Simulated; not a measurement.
# GaPO (triplet): geometry optimisation

Where does this start of GaPO (triplet) end when it is relaxed?

Method: UKS PBE0/def2-TZVP; program: unnamed code, Gaussian basis.

## Step 1: Starting geometry

3 atoms, charge 0, spin multiplicity 3.

Atoms are counted from 1 here; the program's logs count them from 0.

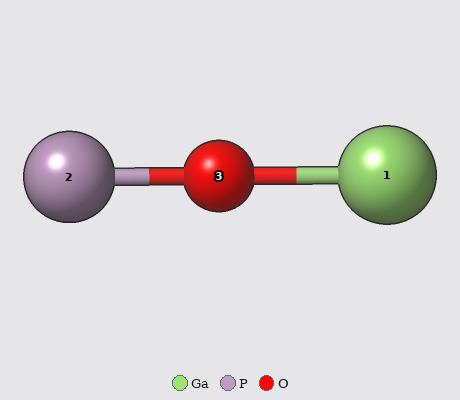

The starting geometry (gallium green, phosphorus pink, oxygen red); atoms are numbered from 1 in the order of the file.

As a file:

```
Ga    0.0000    0.0000   -1.7439
P     0.0000    0.0000    1.6768
O     0.0000    0.0000    0.0671
```

The start was built by rule and, where that kept it together, relaxed with GFN2-xTB. Sticks and bond lists go by distance. No spin-orbit coupling is included. 

## Step 2: The run

Input file in.yaml:

```yaml
crystal:
  periodic: [false, false, false]
  atoms:
    - {symbol: Ga, position_ang: [0.000000, 0.000000, -1.743902]}
    - {symbol: P, position_ang: [0.000000, 0.000000, 1.676782]}
    - {symbol: O, position_ang: [0.000000, 0.000000, 0.067120]}
basis:
  gaussian: {orbitals: def2-TZVP}
magnetization: {spin_polarized: true, initial_magnetization: 2}
hamiltonian: {xc: pbe0}
relax: {f_tol: 0.004, max_steps: 80}
```

Started as:

```sh
$ dft run in.yaml --threads 1 --pin off --events-out ev --progress --plain --max-ram 2176MiB
```

Output:

```text
Functional definition: PBE0
  name "PBE0"
  cite "Adamo & Barone, J. Chem. Phys. 110, 6158 (1999) doi:10.1063/1.478522"
  cite "Perdew, Burke & Ernzerhof, Phys. Rev. Lett. 77, 3865 (1996) doi:10.1103/PhysRevLett.77.3865"
  parent pbe
  parameter a = 0.25
  parameter kappa = 0.804
  parameter beta = 0.06672455060314922
  exchange = (1 - a)*pbe_x(kappa = kappa, mu = beta*pi^2/3) + a*exact_x
  correlation = pbe_c(beta = beta)
846 factors; their error is unknown
mean field evaluation 1: about -63696.6015 eV, gradient 4.0e1 eV
mean field evaluation 2: about -63650.4053 eV, gradient 1.1e2 eV
mean field evaluation 4: about -63701.9400 eV, gradient 5.0e0 eV
mean field evaluation 8: about -63702.1888 eV, gradient 1.2e-1 eV
mean field evaluation 16: about -63702.1888 eV, gradient 3.2e-5 eV
mean field -63702.18883582 eV, -2341.0122608221 hartree, gradient 3.2e-5 eV, S^2 2.008024; 0 other end points of the search recorded, 0 dependent functions left out
the calculation of the forces begins
reference -63702.18885942 eV, -2341.0122616893 hartree; 28, 26 occupied and 88, 90 virtual orbitals, 846 factors
relax step   1: F+E_penalty+E_count = -63702.18883582 eV  Δ(F+E_penalty+E_count) = +0.000e0 eV  max|allowed force component| = 8.380e-1 eV/Å  Δτ_max = 0.0000 Å  (32 SCF iters, accepted)
these checks for a lower state are left out or cut short: starts, cluster_reference, orbital_swaps, neighbouring_geometries, increment
846 factors; their error is unknown
mean field -63702.19418993 eV, -2341.0124575817 hartree, gradient 6.9e-6 eV, S^2 2.008003; 0 other end points of the search recorded, 0 dependent functions left out
the calculation of the forces begins
reference -63702.19421354 eV, -2341.0124584496 hartree; 28, 26 occupied and 88, 90 virtual orbitals, 846 factors
relax step   2: F+E_penalty+E_count = -63702.19418993 eV  Δ(F+E_penalty+E_count) = -5.354e-3 eV  max|allowed force component| = 5.277e-1 eV/Å  Δτ_max = 0.0057 Å  (36 SCF iters, accepted)
these checks for a lower state are left out or cut short: starts, cluster_reference, orbital_swaps, neighbouring_geometries, increment
846 factors; their error is unknown
mean field evaluation 32: about -63702.1975 eV, gradient 7.3e-6 eV
mean field -63702.19752793 eV, -2341.0125802511 hartree, gradient 7.3e-6 eV, S^2 2.007971; 0 other end points of the search recorded, 0 dependent functions left out
the calculation of the forces begins
reference -63702.19755157 eV, -2341.0125811199 hartree; 28, 26 occupied and 88, 90 virtual orbitals, 846 factors
relax step   3: F+E_penalty+E_count = -63702.19752793 eV  Δ(F+E_penalty+E_count) = -3.338e-3 eV  max|allowed force component| = 2.102e-2 eV/Å  Δτ_max = 0.0084 Å  (35 SCF iters, accepted)
these checks for a lower state are left out or cut short: starts, cluster_reference, orbital_swaps, neighbouring_geometries, increment
846 factors; their error is unknown
mean field -63702.19754242 eV, -2341.0125807836 hartree, gradient 5.1e-5 eV, S^2 2.007969; 0 other end points of the search recorded, 0 dependent functions left out
the calculation of the forces begins
reference -63702.19756607 eV, -2341.0125816526 hartree; 28, 26 occupied and 88, 90 virtual orbitals, 846 factors
relax step   4: F+E_penalty+E_count = -63702.19754242 eV  Δ(F+E_penalty+E_count) = -1.449e-5 eV  max|allowed force component| = 4.998e-3 eV/Å  Δτ_max = 0.0010 Å  (25 SCF iters, accepted)
these checks for a lower state are left out or cut short: starts, cluster_reference, orbital_swaps, neighbouring_geometries, increment
846 factors; their error is unknown
mean field -63702.19754296 eV, -2341.0125808034 hartree, gradient 1.1e-5 eV, S^2 2.007970; 0 other end points of the search recorded, 0 dependent functions left out
the calculation of the forces begins
reference -63702.19756660 eV, -2341.0125816723 hartree; 28, 26 occupied and 88, 90 virtual orbitals, 846 factors
relax step   5: F+E_penalty+E_count = -63702.19754296 eV  Δ(F+E_penalty+E_count) = -5.379e-7 eV  max|allowed force component| = 5.458e-6 eV/Å  Δτ_max = 0.0001 Å  (24 SCF iters, accepted)
846 factors; their error is unknown
mean field -63702.19754296 eV, -2341.0125808034 hartree, gradient 1.1e-5 eV, S^2 2.007970; 1 other end points of the search recorded, 0 dependent functions left out
the calculation of the forces begins
reference -63702.19756660 eV, -2341.0125816723 hartree; 28, 26 occupied and 88, 90 virtual orbitals, 846 factors
Total energy: -63702.19756660 eV, -2341.0125816723 hartree
Atom 0 at     0.000000    -0.000000    -1.757307 Å, force     0.000000     0.000000    -0.000000 eV/Å
Atom 1 at     0.000000    -0.000000     1.676498 Å, force     0.000000     0.000000     0.000005 eV/Å
Atom 2 at    -0.000000     0.000000     0.080809 Å, force    -0.000000    -0.000000    -0.000005 eV/Å
Dipole moment:    -0.000000    -0.000000    -0.520687 e Å
```

It took 19 s on 1 thread of Intel Xeon 6975P-C, shared host; peak memory 0.3 GiB.

The steps of the relaxation:

```csv
step,energy from step 1 (eV),largest force component (eV/Å)
1,0.0000,0.8380
2,-0.0054,0.5277
3,-0.0087,0.0210
4,-0.0087,0.0050
5,-0.0087,0.0000
```

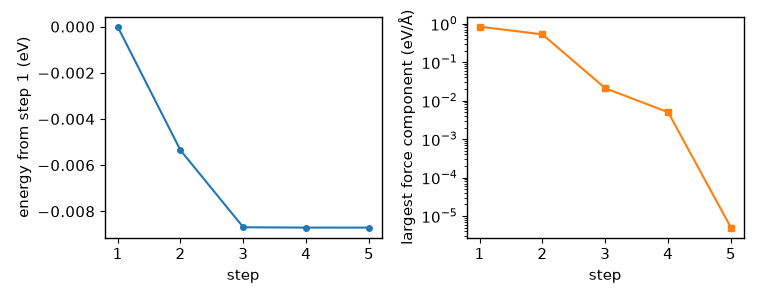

Energy and largest force along the relaxation.

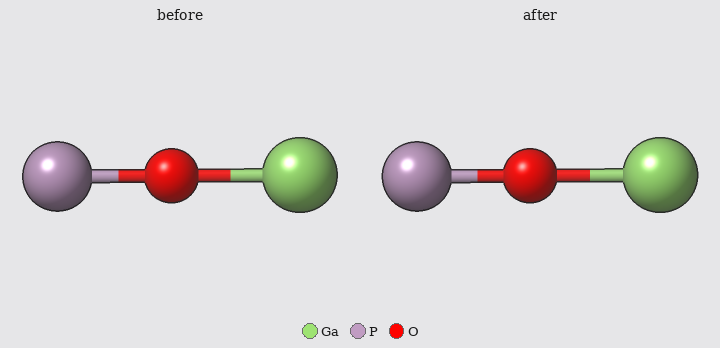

The geometry before (left) and after (right).

Distances of close pairs at the start and the end, largest changes first:

```csv
bond,before (Å),after (Å),change (Å)
Ga1–O3,1.811,1.838,+0.027
P2–O3,1.610,1.596,-0.014
```

Mulliken charges at the end point, from the report:

```csv
atom,value (e)
Ga1,0.32
P2,0.04
O3,-0.36
```

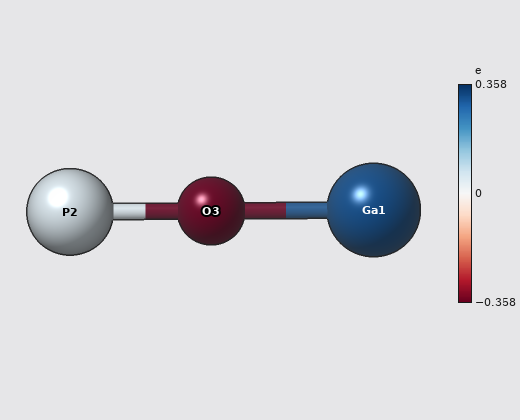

Mulliken charges at the end point, from the report, as colours on the atoms.

At the end: Bond lengths: Ga1–O3 1.838 Å, P2–O3 1.596 Å. Angles: Ga1–O3–P2 180.0°.

## Step 3: Results

| quantity | value |
| --- | --- |
| steps | 5 |
| energy gained | 0.009 eV |
| shift from the start (rms) | 0.011 Å |
| total energy | -63702.1976 eV |
| dipole moment | 2.50 D |
| ⟨S²⟩ | 2.008 |

What this shows: The bonds of the start are those of the end. Ga1–O3 went from 1.811 to 1.838 Å. No vibrations were run, so this is a stationary point, not a proven minimum, and this spin need not be the ground state's.
